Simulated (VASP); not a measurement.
# Fe2O3 (Hematite): magnetic orders, part 5 of 5

Wanted: the lowest of several collinear orders of Fe2O3 (Hematite). The start is a cell from a database of measured crystal structures.

VASP 6.6.1, plane waves and PAW; the level of theory is named at each step.

Still holding for the runs below: The magnetic state follows from one typed start and may not be the lowest.

So far, largest spin moment in the PAW sphere (μB): step 2 (magnetic order, start order fm, signs ++++) 4.49; step 3 (magnetic order, start order AFM 1, signs ++--) 4.43; step 4 (magnetic order, start order AFM 2, signs +-+-) 4.39; step 5 (magnetic order, start order AFM 3, signs +--+) 4.45; step 6 (magnetic order, start order ferri 4, signs +++-) 4.49.

### Step 10. Magnetic order, other settings: ISYM = 0

This step: r2SCAN, DFT+U (Fe d 5 eV), spin-polarised, from parallel moments; plane waves and PAW (Fe, O) (VASP 6.6.1).

The run is repeated with some settings moved, to see what they change.

INCAR

```
SYSTEM = Fe2O3
PREC = Normal
ENCUT = 480
EDIFF = 1E-05
NELM = 120
ISMEAR = 0
SIGMA = 0.05
LREAL = .FALSE.
ALGO = Normal
METAGGA = R2SCAN
LASPH = .TRUE.
NBANDS = 49
ISPIN = 2
MAGMOM = 3 3 3 3 0 0 0 0 0 0
LDAU = .TRUE.
LDAUTYPE = 2
LDAUL = 2 -1
LDAUU = 5 0
LDAUJ = 0 0
LDAUPRINT = 1
LMAXMIX = 4
LORBIT = 11
LWAVE = .FALSE.
LCHARG = .FALSE.
KPAR = 2
ISYM = 0
```

POSCAR

```
Fe2O3
1.0
    2.5190000000      1.4543453281      4.5906666667
   -2.5190000000      1.4543453281      4.5906666667
    0.0000000000     -2.9086906562      4.5906666667
Fe O
4 6
Direct
    0.3553000000      0.3553000000      0.3553000000
    0.1447000000      0.1447000000      0.1447000000
    0.6447000000      0.6447000000      0.6447000000
    0.8553000000      0.8553000000      0.8553000000
    0.5559000000      0.2500000000      0.9441000000
    0.2500000000      0.9441000000      0.5559000000
    0.9441000000      0.5559000000      0.2500000000
    0.4441000000      0.7500000000      0.0559000000
    0.7500000000      0.0559000000      0.4441000000
    0.0559000000      0.4441000000      0.7500000000
```

KPOINTS

```
Automatic mesh
0
Gamma
4 4 4
0 0 0
```

Potentials, in the order of the species: Fe and O (PBE family, release 64).

Command:

```bash
> mpirun -np 2 vasp_std
```

Output:

```text
[... set-up lines as in an earlier step ...]
 entering main loop
       N       E                     dE             d eps       ncg     rms          rms(c)
DAV:   1     0.778336463967E+03    0.77834E+03   -0.30487E+04  7056   0.160E+03
DAV:   2     0.883081706539E+01   -0.76951E+03   -0.69607E+03  7371   0.425E+02
DAV:   3    -0.130154608173E+03   -0.13899E+03   -0.13148E+03  8081   0.205E+02
DAV:   4    -0.136621133242E+03   -0.64665E+01   -0.64237E+01  8792   0.475E+01
DAV:   5    -0.136790842595E+03   -0.16971E+00   -0.16941E+00  8560   0.730E+00    0.570E+01
DAV:   6    -0.985646312671E+02    0.38226E+02   -0.16015E+02  9857   0.151E+02    0.892E+01
DAV:   7    -0.102812601522E+03   -0.42480E+01   -0.21920E+01  7891   0.317E+01    0.523E+01
DAV:   8    -0.102740112534E+03    0.72489E-01   -0.24582E+00 10412   0.176E+01    0.350E+01
DAV:   9    -0.102769440873E+03   -0.29328E-01   -0.63698E-01  8233   0.902E+00    0.557E+00
DAV:  10    -0.102782182768E+03   -0.12742E-01   -0.13540E-01 10095   0.406E+00    0.253E+00
DAV:  11    -0.102792523183E+03   -0.10340E-01   -0.80670E-02  8280   0.383E+00    0.896E-01
DAV:  12    -0.102792048406E+03    0.47478E-03   -0.39545E-02  9174   0.151E+00    0.407E-01
DAV:  13    -0.102792834197E+03   -0.78579E-03   -0.50528E-03  8967   0.459E-01    0.277E-01
DAV:  14    -0.102792910032E+03   -0.75835E-04   -0.48806E-04  8223   0.228E-01    0.212E-01
DAV:  15    -0.102793029386E+03   -0.11935E-03   -0.45989E-04  8765   0.205E-01    0.124E-01
DAV:  16    -0.102793036071E+03   -0.66856E-05   -0.21607E-04  8488   0.176E-01    0.539E-02
DAV:  17    -0.102793035170E+03    0.90098E-06   -0.79479E-05  8193   0.622E-02
   1 F= -.10279304E+03 E0= -.10279304E+03  d E =-.263666E-16  mag=    20.0000
```

Elapsed: 11 min, on 2 MPI ranks of AMD EPYC 7R43, shared host; peak memory 0.62 GiB; 22 min of CPU time.

OUTCAR, selected parts (step 10):

```text
   k-points           NKPTS =     36   k-points in BZ     NKDIM =     36   number of bands    NBANDS=     49

   NELECT =      68.0000    total number of electrons

atom =   1  type =  1  l = 2

 onsite density matrix

spin component  1

  1.0203 -0.0387  0.0000 -0.0058  0.0000
 -0.0387  1.0359 -0.0000 -0.0000 -0.0058
  0.0000 -0.0000  0.9903 -0.0000 -0.0000
 -0.0058 -0.0000 -0.0000  1.0359  0.0387
  0.0000 -0.0058 -0.0000  0.0387  1.0203

spin component  2

  0.1261 -0.0919 -0.0000 -0.0174 -0.0000
 -0.0919  0.1755 -0.0000  0.0000 -0.0174
 -0.0000 -0.0000  0.0643 -0.0000 -0.0000
 -0.0174  0.0000 -0.0000  0.1755  0.0919
 -0.0000 -0.0174 -0.0000  0.0919  0.1261

 occupancies and eigenvectors

  o =  0.0541  v =  0.0000  0.0000  0.0000  0.0000  0.0000 -0.6486 -0.5562 -0.0000  0.2512 -0.4549      0.0000  0.0000  0.0000  0.0000  0.0000  0.0000  0.0000  0.0000  0.0000  0.0000
  o =  0.0541  v =  0.0000  0.0000  0.0000  0.0000  0.0000  0.4549  0.2512  0.0000  0.5562 -0.6486      0.0000  0.0000  0.0000  0.0000  0.0000  0.0000  0.0000  0.0000  0.0000  0.0000
  o =  0.0643  v =  0.0000  0.0000  0.0000  0.0000  0.0000  0.0000  0.0000 -1.0000  0.0000 -0.0000      0.0000  0.0000  0.0000  0.0000  0.0000  0.0000  0.0000  0.0000  0.0000  0.0000
  o =  0.2475  v =  0.0000  0.0000  0.0000  0.0000  0.0000  0.0199 -0.1729 -0.0000  0.7731  0.6099      0.0000  0.0000  0.0000  0.0000  0.0000  0.0000  0.0000  0.0000  0.0000  0.0000
  o =  0.2475  v =  0.0000  0.0000  0.0000  0.0000  0.0000 -0.6099  0.7731  0.0000  0.1729  0.0199      0.0000  0.0000  0.0000  0.0000  0.0000  0.0000  0.0000  0.0000  0.0000  0.0000
  o =  0.9882  v =  0.6100  0.4371 -0.0000  0.4594 -0.4752  0.0000  0.0000  0.0000  0.0000  0.0000      0.0000  0.0000  0.0000  0.0000  0.0000  0.0000  0.0000  0.0000  0.0000  0.0000
  o =  0.9882  v =  0.4752  0.4594  0.0000 -0.4371  0.6100  0.0000  0.0000  0.0000  0.0000  0.0000      0.0000  0.0000  0.0000  0.0000  0.0000  0.0000  0.0000  0.0000  0.0000  0.0000
  o =  0.9903  v = -0.0000 -0.0000  1.0000  0.0000 -0.0000  0.0000  0.0000  0.0000  0.0000  0.0000      0.0000  0.0000  0.0000  0.0000  0.0000  0.0000  0.0000  0.0000  0.0000  0.0000
  o =  1.0680  v = -0.6098  0.7040 -0.0000  0.3198  0.1740  0.0000  0.0000  0.0000  0.0000  0.0000      0.0000  0.0000  0.0000  0.0000  0.0000  0.0000  0.0000  0.0000  0.0000  0.0000
  o =  1.0680  v =  0.1740 -0.3198 -0.0000  0.7040  0.6098  0.0000  0.0000  0.0000  0.0000  0.0000      0.0000  0.0000  0.0000  0.0000  0.0000  0.0000  0.0000  0.0000  0.0000  0.0000

atom =   2  type =  1  l = 2

 onsite density matrix

spin component  1

  1.0203  0.0387 -0.0000 -0.0058 -0.0000
  0.0387  1.0359 -0.0000  0.0000 -0.0058
 -0.0000 -0.0000  0.9903 -0.0000  0.0000
 -0.0058  0.0000 -0.0000  1.0359 -0.0387
 -0.0000 -0.0058  0.0000 -0.0387  1.0203

spin component  2

  0.1261  0.0919  0.0000 -0.0174  0.0000
  0.0919  0.1755  0.0000 -0.0000 -0.0174
  0.0000  0.0000  0.0643 -0.0000 -0.0000
 -0.0174 -0.0000 -0.0000  0.1755 -0.0919
  0.0000 -0.0174 -0.0000 -0.0919  0.1261

 occupancies and eigenvectors

  o =  0.0541  v =  0.0000  0.0000  0.0000  0.0000  0.0000  0.6520 -0.5580 -0.0000 -0.2470 -0.4500      0.0000  0.0000  0.0000  0.0000  0.0000  0.0000  0.0000  0.0000  0.0000  0.0000
  o =  0.0541  v =  0.0000  0.0000  0.0000  0.0000  0.0000  0.4500 -0.2470  0.0000  0.5580  0.6520      0.0000  0.0000  0.0000  0.0000  0.0000  0.0000  0.0000  0.0000  0.0000  0.0000
  o =  0.0643  v =  0.0000  0.0000  0.0000  0.0000  0.0000 -0.0000 -0.0000  1.0000 -0.0000 -0.0000      0.0000  0.0000  0.0000  0.0000  0.0000  0.0000  0.0000  0.0000  0.0000  0.0000
  o =  0.2475  v =  0.0000  0.0000  0.0000  0.0000  0.0000  0.0799  0.2482 -0.0000  0.7523 -0.6050      0.0000  0.0000  0.0000  0.0000  0.0000  0.0000  0.0000  0.0000  0.0000  0.0000
  o =  0.2475  v =  0.0000  0.0000  0.0000  0.0000  0.0000 -0.6050 -0.7523 -0.0000  0.2482 -0.0799      0.0000  0.0000  0.0000  0.0000  0.0000  0.0000  0.0000  0.0000  0.0000  0.0000
[...]
o =  0.0643  v =  0.0000  0.0000  0.0000  0.0000  0.0000  0.0000 -0.0000 -1.0000 -0.0000 -0.0000      0.0000  0.0000  0.0000  0.0000  0.0000  0.0000  0.0000  0.0000  0.0000  0.0000
  o =  0.2475  v =  0.0000  0.0000  0.0000  0.0000  0.0000 -0.6094 -0.7850 -0.0000  0.1066  0.0318      0.0000  0.0000  0.0000  0.0000  0.0000  0.0000  0.0000  0.0000  0.0000  0.0000
  o =  0.2475  v =  0.0000  0.0000  0.0000  0.0000  0.0000  0.0318 -0.1066  0.0000 -0.7850  0.6094      0.0000  0.0000  0.0000  0.0000  0.0000  0.0000  0.0000  0.0000  0.0000  0.0000
  o =  0.9882  v =  0.7604 -0.6338 -0.0001 -0.0214 -0.1401  0.0000  0.0000  0.0000  0.0000  0.0000      0.0000  0.0000  0.0000  0.0000  0.0000  0.0000  0.0000  0.0000  0.0000  0.0000
  o =  0.9882  v =  0.1401 -0.0214  0.0000  0.6338  0.7604  0.0000  0.0000  0.0000  0.0000  0.0000      0.0000  0.0000  0.0000  0.0000  0.0000  0.0000  0.0000  0.0000  0.0000  0.0000
  o =  0.9903  v =  0.0000 -0.0000  1.0000 -0.0000 -0.0000  0.0000  0.0000  0.0000  0.0000  0.0000      0.0000  0.0000  0.0000  0.0000  0.0000  0.0000  0.0000  0.0000  0.0000  0.0000
  o =  1.0681  v =  0.3310  0.4967 -0.0000  0.5926 -0.5409  0.0000  0.0000  0.0000  0.0000  0.0000      0.0000  0.0000  0.0000  0.0000  0.0000  0.0000  0.0000  0.0000  0.0000  0.0000
  o =  1.0681  v = -0.5409 -0.5926  0.0000  0.4967 -0.3310  0.0000  0.0000  0.0000  0.0000  0.0000      0.0000  0.0000  0.0000  0.0000  0.0000  0.0000  0.0000  0.0000  0.0000  0.0000

 E-fermi :   3.4714

 spin component 1
 k-point     1 :       0.0000    0.0000    0.0000
  band No.  band energies     occupation
    ...
     40       2.4597      1.00000
     41       2.7036      1.00000
     42       2.7036      1.00000
     43       3.1955      1.00000
     44       3.1955      1.00000
     45       8.4192      0.00000
     46      12.4273      0.00000
     47      14.4515      0.00000
     48      14.8800      0.00000
     49      15.5007      0.00000

 k-point     2 :       0.2500   -0.0000    0.0000
  band No.  band energies     occupation
    ...
     40       2.5141      1.00000
     41       2.7152      1.00000
     42       2.8039      1.00000
     43       2.8183      1.00000
     44       2.9795      1.00000
     45       9.6017      0.00000
     46      13.2942      0.00000
     47      13.6480      0.00000
     48      13.8110      0.00000
     49      14.3605      0.00000

  Total        1.1372285      1.1372702     -1.2860263     -0.0000079      0.0004360      0.0000430
  in kB       18.0565835     18.0572464    -20.4191522     -0.0001249      0.0069227      0.0006822
  external PRESSURE =       5.2315592 kB  Pullay stress =       0.0000000 kB

 POSITION                                       TOTAL-FORCE (eV/Angst)
 -----------------------------------------------------------------------------------
      0.00000      0.00000      4.89319         0.000033     -0.000020     -0.500471
      0.00000      0.00000      1.99281         0.000055      0.000030      0.500457
      0.00000      0.00000      8.87881        -0.000043      0.000003      0.500469
      0.00000      0.00000     11.77919        -0.000043     -0.000017     -0.500460
      0.77056     -1.57404      8.03367        -0.117023     -0.202603     -0.000150
     -1.74844      0.11969      8.03367        -0.117043      0.202588      0.000092
      0.97788      1.45435      8.03367         0.234041      0.000021     -0.000024
     -0.77056      1.57404      5.73833         0.117112      0.202744      0.000152
      1.74844     -0.11969      5.73833         0.117127     -0.202738     -0.000092
     -0.97788     -1.45435      5.73833        -0.234215     -0.000007      0.000028
 -----------------------------------------------------------------------------------
    total drift:                               -0.000015     -0.000001      0.000010

  FREE ENERGIE OF THE ION-ELECTRON SYSTEM (eV)
  ---------------------------------------------------
  free  energy   TOTEN  =      -102.7930351704 eV

  energy  without entropy=     -102.7930351704  energy(sigma->0) =     -102.79303517

 magnetization (x)
# of ion       s       p       d       tot
------------------------------------------
    1        0.028   0.038   4.427   4.493
    2        0.028   0.038   4.427   4.493
    3        0.028   0.038   4.427   4.493
    4        0.028   0.038   4.427   4.493
    5        0.021   0.291   0.000   0.312
    6        0.021   0.291   0.000   0.312
    7        0.021   0.291   0.000   0.312
    8        0.021   0.291   0.000   0.312
    9        0.021   0.291   0.000   0.312
   10        0.021   0.291   0.000   0.312
--------------------------------------------------
tot          0.235   1.900  17.707  19.842

[... 4 parts as in an earlier step ...]

[... 14 further parts left out ...]
```

ISYM = 0 switches symmetry off, which costs time and should not change a single point.

This step gave:

```yaml
electronic_cycles: 17
free_energy_toten: -102.7930 eV
fermi_energy: 3.471 eV
moment_of_the_cell_from_the_last_line_of_the_log: 20 μB
gap_on_the_k_mesh: 2.584 eV
least_direct_gap_on_the_k_mesh: 2.746 eV
```

Spin moment in the PAW sphere by atom:

```
atom  spin moment in the PAW sphere (μB)
 Fe1                                4.49
 Fe2                                4.49
 Fe3                                4.49
 Fe4                                4.49
  O5                                0.31
  O6                                0.31
  O7                                0.31
  O8                                0.31
  O9                                0.31
 O10                                0.31
```

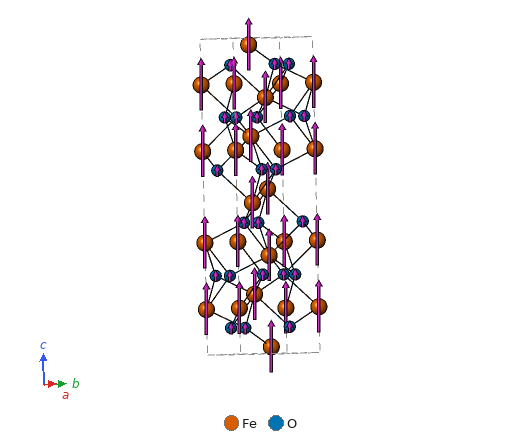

Spin moment in the PAW sphere as arrows, the longest 4.49 μB. Up and down stand for the sign. Arrows give size and sign along the axis of quantisation, drawn up and down the page. Each arrow also spans its atom, so small moments look longer than they are. Some periodic images of atoms are drawn too.

Force by atom:

| atom | x (eV/Å) | y (eV/Å) | z (eV/Å) | size |
| --- | --- | --- | --- | --- |
| Fe1 | 0.000 | 0.000 | -0.500 | 0.500 |
| Fe2 | 0.000 | 0.000 | 0.500 | 0.500 |
| Fe3 | 0.000 | 0.000 | 0.500 | 0.500 |
| Fe4 | 0.000 | 0.000 | -0.500 | 0.500 |
| O5 | -0.117 | -0.203 | 0.000 | 0.234 |
| O6 | -0.117 | 0.203 | 0.000 | 0.234 |
| O7 | 0.234 | 0.000 | 0.000 | 0.234 |
| O8 | 0.117 | 0.203 | 0.000 | 0.234 |
| O9 | 0.117 | -0.203 | 0.000 | 0.234 |
| O10 | -0.234 | 0.000 | 0.000 | 0.234 |

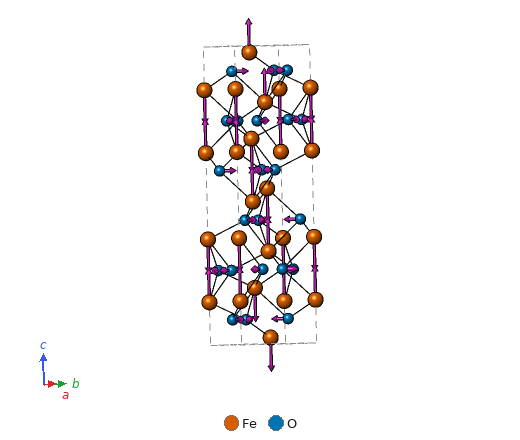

Force as arrows, the longest 0.500 eV/Å. Some periodic images of atoms are drawn too.

Settings moved on purpose: ISYM = 0.

Against the run that it repeats, EDIFF and AMIX also differ.

The two runs compared:

| quantity | this run | the run it repeats | difference |
| --- | --- | --- | --- |
| energy at zero smearing (eV) | -102.79 | -102.79 | 8.8e-5 |
| free energy (TOTEN) (eV) | -102.79 | -102.79 | 8.8e-5 |
| Fermi energy (eV) | 3.4714 | 3.4719 | -5.0e-4 |
| gap on the k-mesh (eV) | 2.5838 | 2.5831 | 7.0e-4 |
| electronic cycles | 17 | 20 | -3 |

The energy stays within 0.1 meV an atom.

### Step 11. Outcome

```json
{"mean moment in the lowest run": "4.39 μB", "nearest-neighbour exchange": "-63.6 meV"}
```

In words: The lowest run started as afm 2 and holds 4.39 μB on average over the atoms that were given a moment; the next state, from afm 1, lies 70.9 meV a magnetic atom higher. It ends with the signs +-+- and a net moment of 0.00 μB a cell: opposed moments that cancel. The cell was not relaxed for each state; their pressures run from -2.5 to 0.4 GPa, which can move the order. The fit leaves 40.58 meV a magnetic atom unexplained; farther shells are lumped into these constants. Only these collinear orders were tried, and their comparison leaves spin-orbit coupling out.

[Lines on the potential files, build, host, timing and source positions are cut from VASP's logs without a mark.]

[Logs are printed without paths, hosts, clocks, repeated set-up lines and the standing remarks that a program may print on its own settings, such as how far it seeks lower states.]

[Hosts, paths, dates, database ids (printed as entryN), source tags and the programs' standing remarks are cut or masked in the printed files.]

[Runs that stopped without an error message from VASP are left out.]

[In band tables of VASP the shares of atoms and orbitals are scaled to a sum of 1 inside the atoms' spheres.]
